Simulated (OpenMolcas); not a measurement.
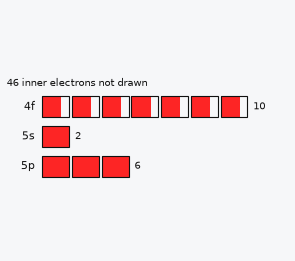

The outer shells of the leading configuration of the lowest level: a box for each of the 2l + 1 orbitals, shaded by the share of the shell that is filled, with the electron count at the right.

Run report: Dy²⁺, multiconfigurational calculation (part 1 of 2)

System: Dy²⁺, among 4 point charges of −1 e at 2.6 Å, tetrahedron (Td), whose field is part of the energies.
Method: state-averaged CASSCF, active space 10 electrons in the shell 4f, basis ANO-RCC-VDZP, DKH2 scalar Hamiltonian, spin-orbit coupling by RASSI with atomic mean-field integrals (OpenMolcas).

### Input
```
&GATEWAY
Coord
1

Dy 0.0 0.0 0.0
Basis=ANO-RCC-VDZP
Group=NoSym
NoMove
AngMom=0.0 0.0 0.0
AMFI
XField
4 Angstrom 0
1.501111 1.501111 1.501111 -1.000000
1.501111 -1.501111 -1.501111 -1.000000
-1.501111 1.501111 -1.501111 -1.000000
-1.501111 -1.501111 1.501111 -1.000000
&SEWARD
&RASSCF
FileOrb=start.orb
Symmetry=1
Spin=5
nActEl=10 0 0
Inactive=27
Ras2=7
CIRoot=35 35 1
SDav=35
CIMx=300
Iter=120 100
PrWF=0.3
OrbListing=Nothing
MaxOrb=0
>>> COPY $Project.JobIph JOB001
&RASSCF
FileOrb=start.orb
Symmetry=1
Spin=3
nActEl=10 0 0
Inactive=27
Ras2=7
CIRoot=162 162 1
SDav=210
CIMx=300
Iter=120 100
PrWF=0.3
OrbListing=Nothing
MaxOrb=0
CIOnly
>>> COPY $Project.JobIph JOB002
&RASSCF
FileOrb=start.orb
Symmetry=1
Spin=1
nActEl=10 0 0
Inactive=27
Ras2=7
CIRoot=162 162 1
SDav=196
CIMx=300
Iter=120 100
PrWF=0.3
OrbListing=Nothing
MaxOrb=0
CIOnly
>>> COPY $Project.JobIph JOB003
&RASSI
NrOfJobIphs=3 32 106 31
1 2 3 4 5 6 7 8 9 10 11 12 13 14 15 16 17 18 19 20 21 22 23 24 25 26 27
28 29 30 31 32
1 2 3 4 5 6 7 8 9 10 11 12 13 14 15 16 17 18 19 20 21 22 23 24 25 26 27
28 29 30 31 32 33 34 35 36 37 38 39 40 41 42 43 44 45 46 47 48 49 50 51
52 53 54 55 56 57 58 59 60 61 62 63 64 65 66 67 68 69 70 71 72 73 74 75
76 77 78 79 80 81 82 83 84 85 86 87 88 89 90 91 92 93 94 95 96 97 98 99
100 101 102 103 104 105 106
1 2 3 4 5 6 7 8 9 10 11 12 13 14 15 16 17 18 19 20 21 22 23 24 25 26 27
28 29 30 31
IphNames
JOB001
JOB002
JOB003
EJob
SpinOrbit
DIPRint=1.0
SOCoupling=1000.0
Subsets=2
Property=9
'ANGMOM' 1 'ANGMOM' 2 'ANGMOM' 3 'MLTPL  1' 1 'MLTPL  1' 2 'MLTPL  1' 3
'AMFI' 1 'AMFI' 2 'AMFI' 3
SOProperty=3
'ANGMOM' 1 'ANGMOM' 2 'ANGMOM' 3
```

The file start.orb holds starting orbitals from an earlier step. A driver script formed the levels outside the program, from RASSI's spin-orbit matrix and the active-space energies, averaged over the components of each term or state.

Hardware: 1 thread of Intel Xeon @ 2.50GHz (Skylake/Cascade Lake), 192 GiB of memory available, shared host.

Launched with:
```bash
OMP_NUM_THREADS=1 MOLCAS_MEM=2252 MOLCAS_PROJECT=a pymolcas a.inp > a.log  # once for each step of the input, in one work folder
```

### Log (extracts)
```
--- SEWARD ---
Basis set label: DY.ANO-RCC...7S6P4D2F1G.

      Electronic valence basis set:
      ------------------
      Associated Effective Charge  66.000000 au
      Associated Actual Charge     66.000000 au
      Nuclear Model: Point charge

      Shell  nPrim  nBasis  Cartesian Spherical Contaminant
         s      25       7        X
         p      22       6        X
         d      15       4                 X
         f      11       2                 X
         g       4       1                 X
                  Relativistic Douglas-Kroll-Hess integrals:
                    - DKH order of Hamiltonian: 2
                    - DKH order of Properties : 0
                  Atomic mean-field integrals
--- RASSCF ---
Wave function specifications:
      -----------------------------

      Number of closed shell electrons          54
      Number of electrons in active shells      10
      Max number of holes in RAS1 space          0
      Max nr of electrons in RAS3 space          0
      Number of inactive orbitals               27
      Number of active orbitals                  7
      Number of secondary orbitals              34
      Spin quantum number                      2.0
      State symmetry                             1
Orbital specifications:
      -----------------------

      Symmetry species                           1
                                                 a
      Frozen orbitals                            0
      Inactive orbitals                         27
      Active orbitals                            7
      RAS1 orbitals                              0
      RAS2 orbitals                              7
      RAS3 orbitals                              0
      Secondary orbitals                        34
      Deleted orbitals                           0
      Number of basis functions                 68
      Number of CSFs                            35
      Number of root(s) required                35
      Iter CI   SX   CI       RASSCF       Energy    max ROT     max BLB   max BLB  Level Ln srch  Step   QN
          iter iter root      energy       change     param      element    value   shift minimum  type update
 Nr of preliminary CI iterations:   1
      Total energies have been shifted. Add               -12000.00 au
        1   1    9    0  -147.31057872    0.00E+00  -2.65E-02   31  56 1 -1.10E-01*  0.38   0.00    SX    NO
        2   1    9    0  -147.31373198   -3.15E-03* -2.64E-02   29  54 1  1.07E-01*  0.19   0.00    SX    NO
        3   1    9    0  -147.31071555    3.02E-03* -2.88E-02   31  56 1 -1.21E-01*  0.40   0.00    SX    NO
        4   1    9    0  -147.30988989    8.26E-04*  3.09E-02   33  58 1  1.25E-01*  0.18   0.00    SX    NO
        5   1    9    0  -147.30523134    4.66E-03* -1.08E-02   31  56 1 -1.39E-01*  0.41   0.47    LS   YES
        6   1    8    0  -147.32475589   -1.95E-02* -1.10E-02   31  56 1 -4.83E-02*  0.33   1.52    SX   YES
        7   1    8    0  -147.32506929   -3.13E-04*  1.06E-02   33  58 1  4.55E-02*  0.25   0.52    SX   YES
        8   1    8    0  -147.32513528   -6.60E-05* -1.03E-02   31  56 1 -4.47E-02*  0.33   0.50    SX   YES
        9   1    8    0  -147.32534275   -2.07E-04*  9.97E-03   33  58 1  4.29E-02*  0.25   0.51    SX   YES
       10   1    8    0  -147.32537068   -2.79E-05* -9.75E-03   31  56 1 -4.24E-02*  0.33   0.50    SX   YES
       11   1    8    0  -147.32552561   -1.55E-04*  9.55E-03   33  58 1  4.09E-02*  0.25   0.51    SX   YES
       12   1    8    0  -147.32553299   -7.38E-06*  9.38E-03   33  58 1 -4.07E-02*  0.32   0.50    SX   YES
       13   1    8    0  -147.32565557   -1.23E-04*  9.23E-03   33  58 1  3.95E-02*  0.25   0.51    SX   YES
       14   1    8    0  -147.32565021    5.36E-06*  6.47E-03   33  58 1 -3.94E-02*  0.32   0.50    SX   YES
       15   1    8    0  -147.32712735   -1.48E-03*  1.86E-03   33  58 1  1.58E-02*  0.27   0.71    QN   YES
       16   1    6    0  -147.32740999   -2.83E-04*  5.21E-05   31  56 1 -1.08E-04*  0.29   0.99    QN   YES
       17   1    5    0  -147.32741002   -3.58E-08*  5.05E-05   31  43 1 -3.33E-05   0.29   1.33    QN   YES
       18   1    5    0  -147.32741003   -8.26E-09  -3.56E-05   33  58 1  1.56E-05   0.29   1.48    QN   YES
      Convergence after 18 iterations
       19   1    5    0  -147.32741003   -2.34E-09  -3.56E-05   26  38 1  9.38E-06   0.29   1.48    QN   YES
      Natural orbitals and occupation numbers for root  1
      sym 1:   1.497207   1.206248   1.434043   1.497207   1.434043   1.434043   1.497207
      Natural orbitals and occupation numbers for root  2
      sym 1:   1.531559   1.498686   1.504375   1.427704   1.269788   1.267015   1.500872
      Natural orbitals and occupation numbers for root  3
      sym 1:   1.473260   1.158049   1.367073   1.731169   1.500080   1.212130   1.558240
::    RASSCF root number  1 Total energy: -12147.40229327
::    RASSCF root number  2 Total energy: -12147.40225989
::    RASSCF root number  3 Total energy: -12147.40225989
::    RASSCF root number  4 Total energy: -12147.40225989
::    RASSCF root number  5 Total energy: -12147.40222301
::    RASSCF root number  6 Total energy: -12147.40222301
::    RASSCF root number  7 Total energy: -12147.40222301
::    RASSCF root number  8 Total energy: -12147.40207460
::    RASSCF root number  9 Total energy: -12147.40203918
::    RASSCF root number 10 Total energy: -12147.40203918
::    RASSCF root number 11 Total energy: -12147.40203918
::    RASSCF root number 12 Total energy: -12147.40202703
::    RASSCF root number 13 Total energy: -12147.40202703
::    RASSCF root number 14 Total energy: -12147.32761575
::    RASSCF root number 15 Total energy: -12147.32744928
::    RASSCF root number 16 Total energy: -12147.32744928
::    RASSCF root number 17 Total energy: -12147.32744928
::    RASSCF root number 18 Total energy: -12147.32741222
::    RASSCF root number 19 Total energy: -12147.32730362
::    RASSCF root number 20 Total energy: -12147.32730362
::    RASSCF root number 21 Total energy: -12147.32730362
::    RASSCF root number 22 Total energy: -12147.28502726
::    RASSCF root number 23 Total energy: -12147.28485873
::    RASSCF root number 24 Total energy: -12147.28485873
::    RASSCF root number 25 Total energy: -12147.28485873
::    RASSCF root number 26 Total energy: -12147.28473783
::    RASSCF root number 27 Total energy: -12147.28473783
::    RASSCF root number 28 Total energy: -12147.28440384
::    RASSCF root number 29 Total energy: -12147.28440384
::    RASSCF root number 30 Total energy: -12147.28440384
--- RASSCF ---
Wave function specifications:
      -----------------------------

      Number of closed shell electrons          54
      Number of electrons in active shells      10
      Max number of holes in RAS1 space          0
      Max nr of electrons in RAS3 space          0
      Number of inactive orbitals               27
      Number of active orbitals                  7
      Number of secondary orbitals              34
      Spin quantum number                      1.0
      State symmetry                             1
Orbital specifications:
      -----------------------

      Symmetry species                           1
                                                 a
      Frozen orbitals                            0
      Inactive orbitals                         27
      Active orbitals                            7
      RAS1 orbitals                              0
      RAS2 orbitals                              7
      RAS3 orbitals                              0
      Secondary orbitals                        34
      Deleted orbitals                           0
      Number of basis functions                 68
      Number of CSFs                           210
      Number of root(s) required               162
      Iter CI   SX   CI       RASSCF       Energy    max ROT     max BLB   max BLB  Level Ln srch  Step   QN
          iter iter root      energy       change     param      element    value   shift minimum  type update
 Nr of preliminary CI iterations:   1
        1   1    0    0-12147.22622838    0.00E+00   0.00E+00   32  57 1 -7.94E-03*  0.00   0.00    SX    NO
      Natural orbitals and occupation numbers for root  1
      sym 1:   1.444586   1.459546   1.402232   1.444586   1.402232   1.402232   1.444586
      Natural orbitals and occupation numbers for root  2
      sym 1:   1.407738   1.433003   1.437328   1.443382   1.438443   1.428637   1.411470
      Natural orbitals and occupation numbers for root  3
      sym 1:   1.410566   1.417796   1.432575   1.437210   1.434020   1.429156   1.438677
::    RASSCF root number  1 Total energy: -12147.31351910
::    RASSCF root number  2 Total energy: -12147.31351288
::    RASSCF root number  3 Total energy: -12147.31351288
::    RASSCF root number  4 Total energy: -12147.31351288
::    RASSCF root number  5 Total energy: -12147.31351177
::    RASSCF root number  6 Total energy: -12147.31351177
::    RASSCF root number  7 Total energy: -12147.31351177
::    RASSCF root number  8 Total energy: -12147.31350301
::    RASSCF root number  9 Total energy: -12147.31350301
::    RASSCF root number 10 Total energy: -12147.31347546
::    RASSCF root number 11 Total energy: -12147.31347546
::    RASSCF root number 12 Total energy: -12147.31347546
::    RASSCF root number 13 Total energy: -12147.31346281
::    RASSCF root number 14 Total energy: -12147.31346281
::    RASSCF root number 15 Total energy: -12147.31346281
::    RASSCF root number 16 Total energy: -12147.28885090
::    RASSCF root number 17 Total energy: -12147.28885090
::    RASSCF root number 18 Total energy: -12147.28885090
::    RASSCF root number 19 Total energy: -12147.28882870
::    RASSCF root number 20 Total energy: -12147.28882870
::    RASSCF root number 21 Total energy: -12147.28867403
::    RASSCF root number 22 Total energy: -12147.28867403
::    RASSCF root number 23 Total energy: -12147.28867403
::    RASSCF root number 24 Total energy: -12147.28862288
::    RASSCF root number 25 Total energy: -12147.28862288
::    RASSCF root number 26 Total energy: -12147.28862288
::    RASSCF root number 27 Total energy: -12147.27927658
::    RASSCF root number 28 Total energy: -12147.27927658
::    RASSCF root number 29 Total energy: -12147.27927658
::    RASSCF root number 30 Total energy: -12147.27926071
--- RASSCF ---
Wave function specifications:
      -----------------------------

      Number of closed shell electrons          54
      Number of electrons in active shells      10
      Max number of holes in RAS1 space          0
      Max nr of electrons in RAS3 space          0
      Number of inactive orbitals               27
      Number of active orbitals                  7
      Number of secondary orbitals              34
      Spin quantum number                      0.0
      State symmetry                             1
Orbital specifications:
      -----------------------

      Symmetry species                           1
                                                 a
      Frozen orbitals                            0
      Inactive orbitals                         27
      Active orbitals                            7
      RAS1 orbitals                              0
      RAS2 orbitals                              7
      RAS3 orbitals                              0
      Secondary orbitals                        34
      Deleted orbitals                           0
      Number of basis functions                 68
      Number of CSFs                           196
      Number of root(s) required               162
      Iter CI   SX   CI       RASSCF       Energy    max ROT     max BLB   max BLB  Level Ln srch  Step   QN
          iter iter root      energy       change     param      element    value   shift minimum  type update
 Nr of preliminary CI iterations:   1
        1   1    0    0-12147.15109714    0.00E+00   0.00E+00   32  57 1 -1.38E-02*  0.00   0.00    SX    NO
      Natural orbitals and occupation numbers for root  1
      sym 1:   1.420137   1.355933   1.461219   1.420137   1.461219   1.461219   1.420137
      Natural orbitals and occupation numbers for root  2
      sym 1:   1.210777   1.584794   1.247021   1.813647   1.368636   1.394702   1.380421
      Natural orbitals and occupation numbers for root  3
      sym 1:   1.214011   1.216193   1.371189   1.374025   1.589079   1.390352   1.845150
::    RASSCF root number  1 Total energy: -12147.25928762
::    RASSCF root number  2 Total energy: -12147.25928161
::    RASSCF root number  3 Total energy: -12147.25928161
::    RASSCF root number  4 Total energy: -12147.25928161
::    RASSCF root number  5 Total energy: -12147.25927708
::    RASSCF root number  6 Total energy: -12147.25927708
::    RASSCF root number  7 Total energy: -12147.25926230
::    RASSCF root number  8 Total energy: -12147.25926230
::    RASSCF root number  9 Total energy: -12147.25926230
::    RASSCF root number 10 Total energy: -12147.25922214
::    RASSCF root number 11 Total energy: -12147.25922214
::    RASSCF root number 12 Total energy: -12147.25922214
::    RASSCF root number 13 Total energy: -12147.25921679
::    RASSCF root number 14 Total energy: -12147.25921679
::    RASSCF root number 15 Total energy: -12147.25921368
::    RASSCF root number 16 Total energy: -12147.25921368
::    RASSCF root number 17 Total energy: -12147.25921368
::    RASSCF root number 18 Total energy: -12147.24318692
::    RASSCF root number 19 Total energy: -12147.24318692
::    RASSCF root number 20 Total energy: -12147.24292298
::    RASSCF root number 21 Total energy: -12147.24292298
::    RASSCF root number 22 Total energy: -12147.24292298
::    RASSCF root number 23 Total energy: -12147.23084877
::    RASSCF root number 24 Total energy: -12147.23084877
::    RASSCF root number 25 Total energy: -12147.23084877
::    RASSCF root number 26 Total energy: -12147.23053071
::    RASSCF root number 27 Total energy: -12147.23053071
::    RASSCF root number 28 Total energy: -12147.23043375
::    RASSCF root number 29 Total energy: -12147.23043375
::    RASSCF root number 30 Total energy: -12147.23043375
```

(Continued in part 2.) Outcome of the run: converged.

Run time: the OpenMolcas run behind this needed 2.3 min on one thread of Intel Xeon Platinum 8259CL (Skylake/Cascade Lake). The machine was shared with other jobs.
